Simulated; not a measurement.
# Cu$_{4}$F: single-point calculation

Cu$_{4}$F (slab, 5 atoms in the cell), computed with DFT PBEsol, scalar-relativistic, plane waves, PAW, no spin polarisation.

The structure derives from an entry of the Crystallography Open Database. It belongs to a series of runs on one base structure; here: F lifted by -0.30 A from its best place. Figures and captions count atoms from 1; the log counts them from 0 in places.

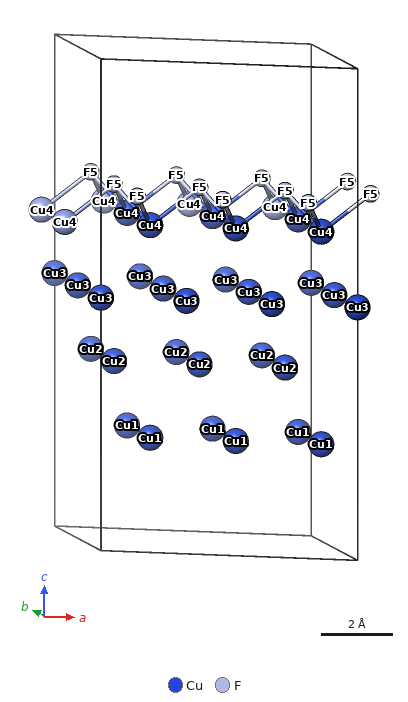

The structure as given in the input (ball-and-stick view of the 3 × 2 repeat of the cell, with the vacuum cut short, seen slightly off an axis; neighbours outside the cell are drawn fainter; atoms are numbered from 1 in the order of the input). An atom can appear more than once, as a periodic image.

Results in brief:

- outcome: converged
- electrons treated: 83
- free energy: −27152.8102 eV
- work function, top face: 6.57 eV
- work function, bottom face: 5.09 eV
- Fermi energy: 2.416 eV
- gap on the k-point mesh: none (metallic)
- work function (upper face): 6.57 eV
- largest force (length of the vector): 5.710 eV/Å
- hardware: 2 threads of Intel Xeon (Sapphire Rapids), 32 GiB of memory available, shared host
- wall time: 7.1 s (CPU time 14 s)
- peak memory: 0.5 GiB

Remarks:

Warnings of the run: the exchange-correlation potential is rough where the density is thin. The run has no spin polarisation, so a magnetic state may lie lower.

Input:
```yaml
crystal:
  lattice:
    - [2.5196845176, 0.0, 0.0]
    - [-1.2598422588, 2.1821108017, 0.0]
    - [0.0, 0.0, 25.1719413808]
  atoms:
    - { symbol: Cu, position: [0.6666666667, 0.3333333333, 0.3376775701] }
    - { symbol: Cu, position: [0.3333333333, 0.6666666667, 0.419408008] }
    - { symbol: Cu, position: [0.0, 0.0, 0.5001010425] }
    - { symbol: Cu, position: [0.6666666667, 0.3333333333, 0.580708543] }
    - { symbol: F, position: [1.3333333333, 0.6666666667, 0.6218255843] }
basis:
  ecutwfc: 420
kpoints:
  mp_grid: { grid: [12, 12, 1] }
hamiltonian:
  xc: pbesol
scf:
  occupations: { method: gaussian, width: 0.1 }
output:
  forces: true
  stress: true
  eigenvalues: true
  write_density: true
  write_potential: true
  elf: true
  volumetric_format: npy
efield:
  axis: 3
  dipole_correction: true
  ramp_width: 0.04
```

Launch command:
```bash
dft run input.yaml --threads 2 --pin off --max-ram 5120MiB --backend cpu --events-out ev --progress --plain --runs-dir out
```

Log:
```
Engine: dft, x86_64-unknown-linux-gnu
Pseudopotentials: kind: paw
Pseudopotential: Cu, paw, valence charge 19, recommended cutoff 420 eV (normal), Cu.paw
Pseudopotential: F, paw, valence charge 7, recommended cutoff 420 eV (normal), F.paw
Functional definition: PBEsol
  exchange = pbesol_x
  correlation = pbesol_c
Crystal: 5 atoms, lattice volume = 138.401 Å³
Basis set: ecut = 420 eV, 2731 PW (Γ), exchange–correlation on 36×36×360 points (8 copies of the dense FFT grid, shifted against one another)
Bands: 50, of which v1, the nominal top of the filled ones, is band 42 counted from 1 (41 counted from 0)
Symmetry: 6 space group operations
Space group: P3m1 (ITA 156), of the structure as read, at distance tolerance 5.2e-5 Å
k-points: 19 of 144 (time reversal used)
Non-local potential: Cu, projectors of the file, l = 0: 3, l = 1: 2, l = 2: 3, l = 3: 1
Non-local potential: F, projectors of the file, l = 0: 2, l = 1: 2, l = 2: 1
PAW form: soft (Blöchl's): semilocal exchange-correlation on the pseudo side does not see the compensation charge
PAW frozen core: Cu, regenerated for the run's functional, and the local potential with it (the file was generated under x = pbe(κ = 0.804, μ = 0.2195149727645171), c = pbe(β = 0.06672455060314922))
PAW frozen core: F, regenerated for the run's functional, and the local potential with it (the file was generated under x = pbe(κ = 0.804, μ = 0.2195149727645171), c = pbe(β = 0.06672455060314922))
PAW one-centre angular grid: Cu, 590 points (default); XC on 64 Gauss nodes
PAW one-centre angular grid: F, 110 points (default); XC on 64 Gauss nodes
Initial density: superposition of atomic densities (neutral atoms: chi_scale 0, normalization atom), corrected by the library's trained network
Initial wavefunctions: pseudopotential atomic-orbital guess
Functional: x = pbesol(κ = 0.804, μ = 0.12345679012345678), c = pbesol(β = 0.046)
SCF iter   1: F=—  HF=-27152.880797 eV  |F-HF|=—  |Δ(HF+E_count)|=         —  Δρ=1.75e-2  dr2=1.33e0  ethr=1.77e-3  p=-0.008 e·Å  D=-9.94e-3 V/Å  ΔV_dip=0.25 eV  dr2_dipole=2.53e-1  V_vac-E_F(+/−)=5.12/4.87 eV  ⟨swp⟩=9.9  Hψ=4512  notcnv=0  defer=17
efield: sawtooth ramp at fractional position 0.9598 (placed from the atoms, in the widest stretch of the axis that holds none; the zero of the levels goes with the place), width 0.0400; the density the first Hamiltonian is built on has a dipole p = -0.008 e·Å; the dipole correction subtracts the counter field D = -9.94e-3 V/Å, which shifts the + side's vacuum level by +0.25 eV against the − side's; the planar-averaged density in the ramp window peaks in size at 2.3e-5 e/Å³
preconditioner: auto → LDOS  [metal: Δε(μ)=0.093 eV  Ē_g=10.511 eV  σ=0.100 eV  W_gap=0.46  n_scr=20 (ndim 8)  ℏωp=22.5 eV  f_vac=0.613  D(μ)=2.20/eV (n_scr^D=12)  β→1.0]
SCF iter   2: F=—  HF=-27152.968967 eV  |F-HF|=—  |Δ(HF+E_count)|=   8.82e-2  Δρ=2.97e-2  dr2=7.21e-1  ethr=1.61e-3  p=-0.051 e·Å  D=-6.72e-2 V/Å  ΔV_dip=1.69 eV  dr2_dipole=9.06e-4  V_vac-E_F(+/−)=6.94/5.24 eV  ⟨swp⟩=2.6  Hψ=1656  notcnv=0  defer=43
SCF iter   3: F=—  HF=-27152.835647 eV  |F-HF|=—  |Δ(HF+E_count)|=   1.33e-1  Δρ=1.36e-2  dr2=1.38e-1  ethr=8.69e-4  p=-0.048 e·Å  D=-6.30e-2 V/Å  ΔV_dip=1.59 eV  dr2_dipole=5.45e-4  V_vac-E_F(+/−)=6.71/5.12 eV  ⟨swp⟩=2.1  Hψ=1405  notcnv=0  defer=43
SCF iter   4: F=—  HF=-27152.811022 eV  |F-HF|=—  |Δ(HF+E_count)|=   2.46e-2  Δρ=2.95e-3  dr2=7.42e-3  ethr=1.66e-4  p=-0.045 e·Å  D=-5.91e-2 V/Å  ΔV_dip=1.49 eV  dr2_dipole=5.16e-6  V_vac-E_F(+/−)=6.54/5.06 eV  ⟨swp⟩=2.5  Hψ=1734  notcnv=0  defer=43
SCF iter   5: F=—  HF=-27152.809956 eV  |F-HF|=—  |Δ(HF+E_count)|=   1.07e-3  Δρ=6.54e-4  dr2=6.16e-4  ethr=8.94e-6  p=-0.046 e·Å  D=-5.98e-2 V/Å  ΔV_dip=1.51 eV  dr2_dipole=8.28e-6  V_vac-E_F(+/−)=6.58/5.07 eV  ⟨swp⟩=2.5  Hψ=1769  notcnv=0  defer=44
SCF iter   6: F=—  HF=-27152.810118 eV  |F-HF|=—  |Δ(HF+E_count)|=   1.62e-4  Δρ=6.93e-4  dr2=7.60e-4  ethr=7.42e-7  p=-0.045 e·Å  D=-5.94e-2 V/Å  ΔV_dip=1.50 eV  dr2_dipole=9.65e-5  V_vac-E_F(+/−)=6.58/5.08 eV  ⟨swp⟩=2.6  Hψ=1726  notcnv=0  defer=44
SCF iter   7: F=—  HF=-27152.810188 eV  |F-HF|=—  |Δ(HF+E_count)|=   6.98e-5  Δρ=3.99e-4  dr2=3.35e-4  ethr=7.42e-7  p=-0.045 e·Å  D=-5.89e-2 V/Å  ΔV_dip=1.48 eV  dr2_dipole=4.90e-5  V_vac-E_F(+/−)=6.57/5.08 eV  ⟨swp⟩=1.7  Hψ=979  notcnv=0  defer=44
SCF iter   8: F=—  HF=-27152.810179 eV  |F-HF|=—  |Δ(HF+E_count)|=   9.17e-6  Δρ=2.26e-4  dr2=1.15e-4  ethr=4.04e-7  p=-0.045 e·Å  D=-5.86e-2 V/Å  ΔV_dip=1.47 eV  dr2_dipole=2.70e-6  V_vac-E_F(+/−)=6.56/5.09 eV  ⟨swp⟩=1.7  Hψ=997  notcnv=0  defer=44
SCF iter   9: F=—  HF=-27152.810165 eV  |F-HF|=—  |Δ(HF+E_count)|=   1.35e-5  Δρ=9.06e-5  dr2=1.52e-5  ethr=1.38e-7  p=-0.045 e·Å  D=-5.85e-2 V/Å  ΔV_dip=1.47 eV  dr2_dipole=2.32e-7  V_vac-E_F(+/−)=6.56/5.09 eV  ⟨swp⟩=1.5  Hψ=1049  notcnv=0  defer=44
SCF iter  10: F=—  HF=-27152.810175 eV  |F-HF|=—  |Δ(HF+E_count)|=   9.26e-6  Δρ=3.70e-5  dr2=2.18e-6  ethr=1.84e-8  p=-0.045 e·Å  D=-5.85e-2 V/Å  ΔV_dip=1.47 eV  dr2_dipole=2.85e-7  V_vac-E_F(+/−)=6.57/5.09 eV  ⟨swp⟩=2.0  Hψ=1231  notcnv=0  defer=44
SCF iter  11: F=—  HF=-27152.810181 eV  |F-HF|=—  |Δ(HF+E_count)|=   6.04e-6  Δρ=2.39e-5  dr2=1.04e-6  ethr=2.62e-9  p=-0.045 e·Å  D=-5.85e-2 V/Å  ΔV_dip=1.47 eV  dr2_dipole=1.24e-11  V_vac-E_F(+/−)=6.57/5.09 eV  ⟨swp⟩=2.1  Hψ=1324  notcnv=0  defer=44
SCF iter  12: F=—  HF=-27152.810183 eV  |F-HF|=—  |Δ(HF+E_count)|=   2.39e-6  Δρ=1.30e-5  dr2=4.98e-7  ethr=1.26e-9  p=-0.045 e·Å  D=-5.85e-2 V/Å  ΔV_dip=1.47 eV  dr2_dipole=4.36e-8  V_vac-E_F(+/−)=6.57/5.09 eV  ⟨swp⟩=1.4  Hψ=926  notcnv=0  defer=44
SCF iter  13: F=—  HF=-27152.810183 eV  |F-HF|=—  |Δ(HF+E_count)|=   3.47e-8  Δρ=7.06e-6  dr2=2.42e-7  ethr=6.00e-10  p=-0.045 e·Å  D=-5.85e-2 V/Å  ΔV_dip=1.47 eV  dr2_dipole=3.84e-8  V_vac-E_F(+/−)=6.57/5.09 eV  ⟨swp⟩=1.6  Hψ=1024  notcnv=0  defer=44
SCF iter  14: F=-27152.810183 eV  HF=-27152.810183 eV  |F-HF|=1.02e-7  |Δ(HF+E_count)|=   2.12e-9  Δρ=4.25e-6  dr2=4.24e-8  ethr=1.20e-10  p=-0.045 e·Å  D=-5.85e-2 V/Å  ΔV_dip=1.47 eV  dr2_dipole=9.81e-12  V_vac-E_F(+/−)=6.56/5.09 eV  ⟨swp⟩=19.5  Hψ=8164  notcnv=0
SCF 1 converged in 14 iterations: F = -27152.810183 eV  dr2 = 4.24e-8
  greatest PAW one-centre occupation: 1.000 electrons in one spin orbital (limit 2), on the Cu atom at site 3 (counted from 0), in its partial waves of l = 0
```

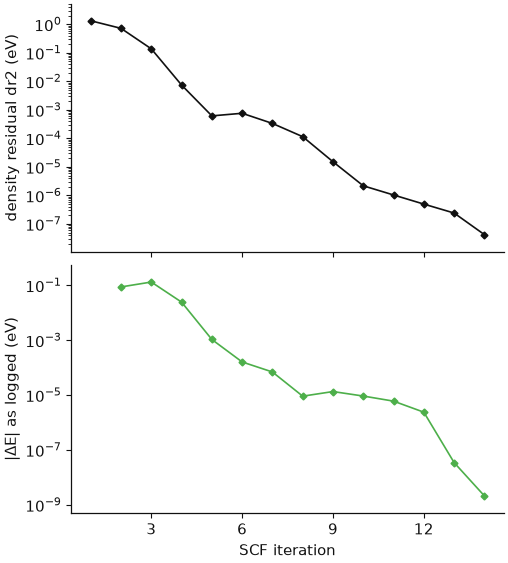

Convergence of the self-consistent field: density residual dr2 and size of the energy change against the SCF iteration. The residual falls almost steadily, with no more than small rises.

```
WARN: The output density's exchange-correlation potential varies sharply where the density is thin. Do not read a vacuum level from v_tot or v_xc, or from such a field of the output density. On a cell that repeats whose density bears no net charge and no dipole along the vacuum's axis use v_es (v_loc + v_h of the components); under efield.dipole_correction with no amplitude use v_es + v_field, which holds any external_charges[].barrier, or the levels of the report's work_function block, which leave it out; under a non-zero efield.amplitude the vacuum is tilted and has no level; on a cell that repeats and bears such a dipole with no correction it is tilted too, and efield.dipole_correction with no amplitude gives each side of its ramp a level where efield: is served; in a cell that repeats whose density bears a net charge (total_charge, or a fill off its count) it is curved and has none; of a slab under crystal.periodic whose density bears no net charge use v_es, which has a level on each side, short of where the two are joined; of another it falls or rises all the way out and has none; of a slab beside external_charges read slab_vacuum_level instead, which it has where they leave it neutral. The grid or the basis barely resolves most such structure, and the values can differ between equally converged runs; as a rule a tighter scf.convergence.dr2_threshold does not remove it. Where the density itself ripples (under the LDA too) a higher basis.ecutwfc lessens it. The files hold the spikes' plane waves up to the density's cutoff. Files: v_tot_of_output_density and the like, and their columns of v_z.tsv (output.write_potential); v_xc_of_output_density and the like, and their columns of v_comp_z.tsv (output.write_potential_components). Measured: with its Gaussian average of σ = 0.25 Å subtracted twice, the exchange-correlation potential is over 0.1 eV at 17 of the grid points where the equally averaged density (valence and model cores) is under 1e-3 e/Å³, and 0.273 eV at the most among them, at an averaged density of 5.4e-7 e/Å³. The input density's (outcome.potential() and, of a run that writes arrays, v_tot and v_xc) is over 0.1 eV, so measured, at 1066 points of its own thin density, 0.201 eV at the most. See output.write_potential in the manual, Limitations
SCF converged after 14 iterations
Free energy (F): -27152.810183 eV
Harris-Foulkes:  -27152.810183 eV  (|F-HF|=1.02e-7)
Internal energy: -27152.789157 eV  (E = F + TS)
E sigma→0 (E₀):  -27152.799670 eV
Entropy (-TS):   -0.021026 eV (-4.205 meV/atom)
Fermi energy:    2.415775 eV
Dipole field:    D = -0.058525 V/Å  (p = -0.044763 e·Å, saw-weighted, corrected)
Work function:   Φ+ = 6.5653 eV   Φ− = 5.0921 eV
Levels:          The Fermi level and band energies are counted from a zero that moves with the ramp; work functions are not
--- Per-component energies (eV) ---
  E_band       = -2580.601008
  E_kinetic    = 1412.747225
  E_local      = -222992.345101  (includes V_loc(G=0)·N_el)
  E_nonlocal   = 1647.898224
  E_hartree    = 109891.695270
  E_xc         = -435.749550
  E_vxc        = -564.403741  (∫ρ·V_xc dr)
  E_paw        = -6701.735004  (= ΣΔE_a)
  E_vpaw       = -1867.140545  (= ΣTr[D̂ρ^β])
  E_aug_tail   = 0.003056  (compensation charges beyond the density's cutoff)
  E_efield     = 0.001310  (sawtooth field / dipole correction)
  E_vefield    = -0.802621  (∫n·V_field dr)
  E_ewald      = 90023.828162
  E_core_change = 0.867251  (= ΣΔE_core)
  E_smearing   = -0.021026  (= −TS)
  E_closure    = -0.000000  (closes the sum)
  Σ components = -27152.810183   (vs F -27152.810183, Δ=0.00e0)
--- Forces (eV/Å), atoms counted from 1 ---
  atom   1  Cu     0.00000000    -0.00000000     0.03633666
  atom   2  Cu    -0.00000000    -0.00000000    -0.12771714
  atom   3  Cu     0.00000000    -0.00000000     0.01852643
  atom   4  Cu    -0.00000000    -0.00000000    -5.63756272
  atom   5  F      0.00000000     0.00000000     5.71040892
  max |Σ_I F_I| component: 7.86e-6 eV/Å
--- Stress (GPa, compression-positive) ---
        9.137464       0.000000       0.000000
        0.000000       9.137464       0.000000
        0.000000       0.000000       7.141833
  P = ⅓ Tr σ = 8.4723 GPa (84.723 kbar)
--- Band table (eV; the first three rows and the last of 19) ---
  k-point 0: bands = ["-109.9195", "-109.8900", "-109.6246", "-109.5802", "-67.4577", "-67.3976", "-67.3976", "-67.3855", "-67.3652", "-67.3652", "-67.2322", "-67.1038", "-67.1038", "-67.0796", "-67.0796", "-67.0517", "-23.0767", "-6.9832", "-6.0933", "-4.7254", "-3.5797", "-3.5797", "-3.1844", "-1.2006", "-0.7225", "-0.6694", "-0.6694", "-0.6167", "-0.6167", "-0.3553", "-0.2900", "-0.2900", "0.1028", "0.1028", "0.2242", "0.2242", "0.3115", "0.4516", "0.4516", "0.8229", "0.8229", "1.7426", "1.9387", "1.9387", "6.9333", "7.6125", "8.3454", "9.0198", "9.4945", "10.7916"]
  k-point 1: bands = ["-109.9186", "-109.8893", "-109.6238", "-109.5794", "-67.4560", "-67.4052", "-67.3993", "-67.3849", "-67.3711", "-67.3668", "-67.2315", "-67.1111", "-67.1056", "-67.0861", "-67.0813", "-67.0510", "-23.0160", "-6.7751", "-5.9228", "-4.5773", "-3.8035", "-3.5872", "-3.0013", "-1.1892", "-0.8036", "-0.7365", "-0.6751", "-0.5874", "-0.5509", "-0.4823", "-0.3236", "-0.2257", "0.0163", "0.0442", "0.2355", "0.2569", "0.2806", "0.4658", "0.4935", "0.7421", "0.8244", "1.9095", "1.9670", "2.3237", "7.1227", "7.8586", "8.5728", "9.2213", "9.7213", "11.0020"]
  k-point 2: bands = ["-109.9164", "-109.8873", "-109.6216", "-109.5774", "-67.4518", "-67.4240", "-67.4041", "-67.3923", "-67.3800", "-67.3711", "-67.2296", "-67.1308", "-67.1105", "-67.1039", "-67.0858", "-67.0491", "-22.8472", "-6.1936", "-5.4389", "-4.5737", "-3.8671", "-3.6200", "-2.5464", "-1.3073", "-1.0450", "-0.9487", "-0.7631", "-0.5349", "-0.4388", "-0.4051", "-0.3553", "-0.1577", "-0.1225", "0.0800", "0.0884", "0.1676", "0.3053", "0.3986", "0.5004", "0.8279", "1.1706", "2.0257", "2.0986", "3.3931", "7.6601", "8.5340", "9.2486", "9.8235", "10.3940", "11.6199"]
  k-point 18: bands = ["-109.9058", "-109.8779", "-109.6110", "-109.5674", "-67.4708", "-67.4696", "-67.4484", "-67.4336", "-67.4046", "-67.3864", "-67.2204", "-67.1830", "-67.1758", "-67.1482", "-67.1474", "-67.0404", "-21.9793", "-5.8142", "-4.8962", "-4.1783", "-1.7829", "-1.7022", "-1.7016", "-1.5626", "-1.5390", "-1.4011", "-1.2208", "-0.9751", "-0.8015", "-0.3720", "-0.3143", "0.1000", "0.2593", "0.2663", "0.5865", "0.6835", "0.7583", "0.7932", "1.3797", "2.1012", "5.9164", "6.2261", "6.5442", "7.1891", "7.9177", "8.2104", "9.1933", "10.6058", "11.1812", "13.1469"]
```

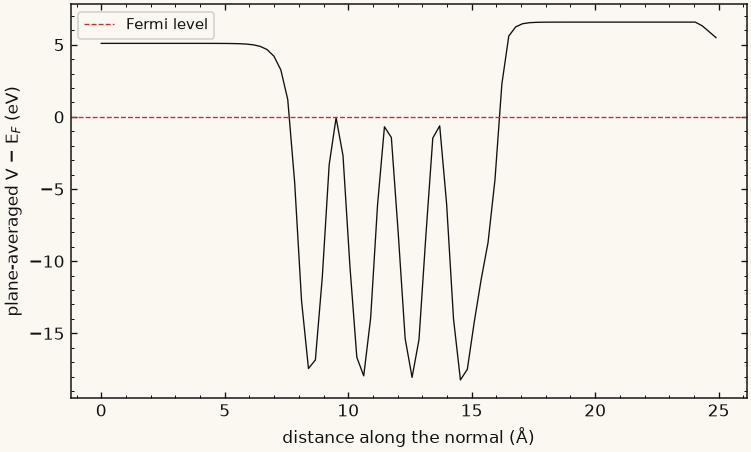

Plane average of the electrostatic potential energy of an electron across the cell, from the Fermi level. The vacuum level lies 6.57 eV above the Fermi level on the upper side and 5.09 eV on the lower.

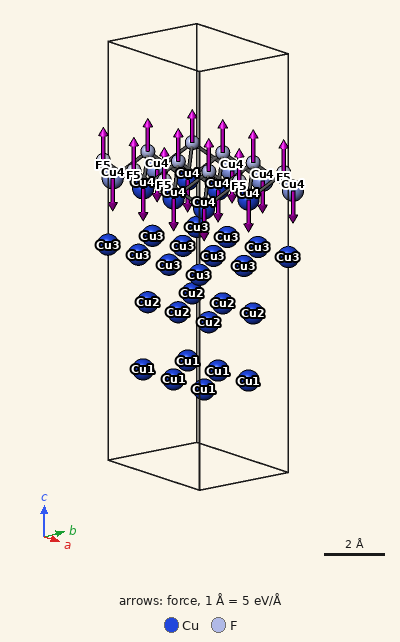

Forces on the atoms as pink arrows (ball-and-stick view of the 3 × 2 repeat of the cell, with the vacuum cut short, seen slightly off an axis; neighbours outside the cell are drawn fainter; atoms are numbered from 1 in the order of the input); the smallest are left out. The largest act on F5 (5.71 eV/Å); Cu4 (5.64 eV/Å). The geometry is not a stationary point of this energy.

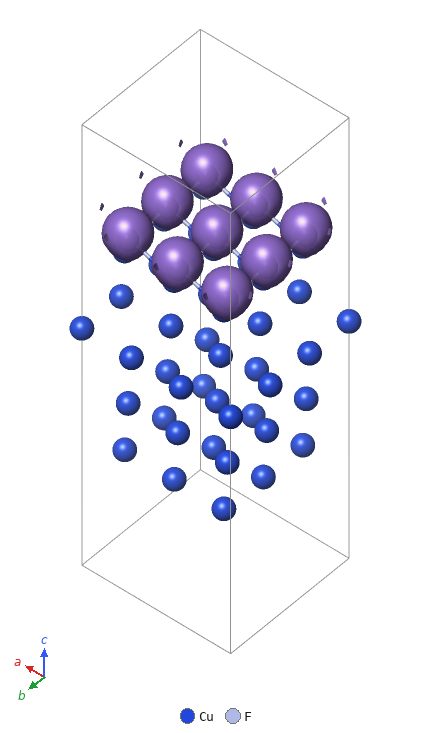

Isosurface of the electron localisation function at 0.7 (purple), seen at an oblique angle. Core shells and regions of very low density are left out. Sticks mark near contacts. Profiles from the grid: Cu–F (1.79 Å): the ELF is about 0.15 at the midpoint (no shared pair; the contact is polar). In a PAW calculation such maps are meaningful between the atoms, not at the nuclei.

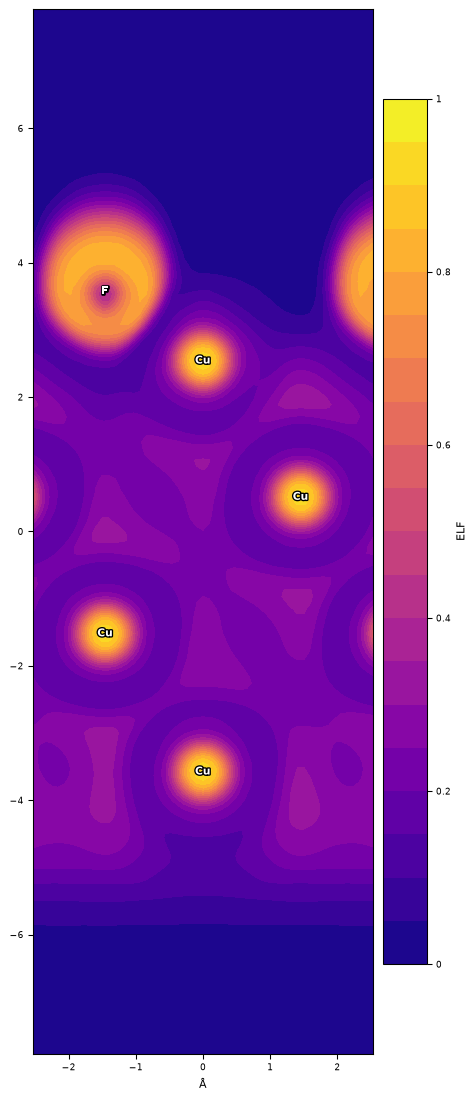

ELF on the (110) plane of the calculation cell, a cut from vacuum to vacuum. Atoms in the plane: Cu and F. Cu–F (1.79 Å): the ELF is about 0.15 at the midpoint; no shared pair; the contact is polar. The strong features right at Cu lie inside the PAW spheres (semicore, d or f shells) and say nothing about bonding.
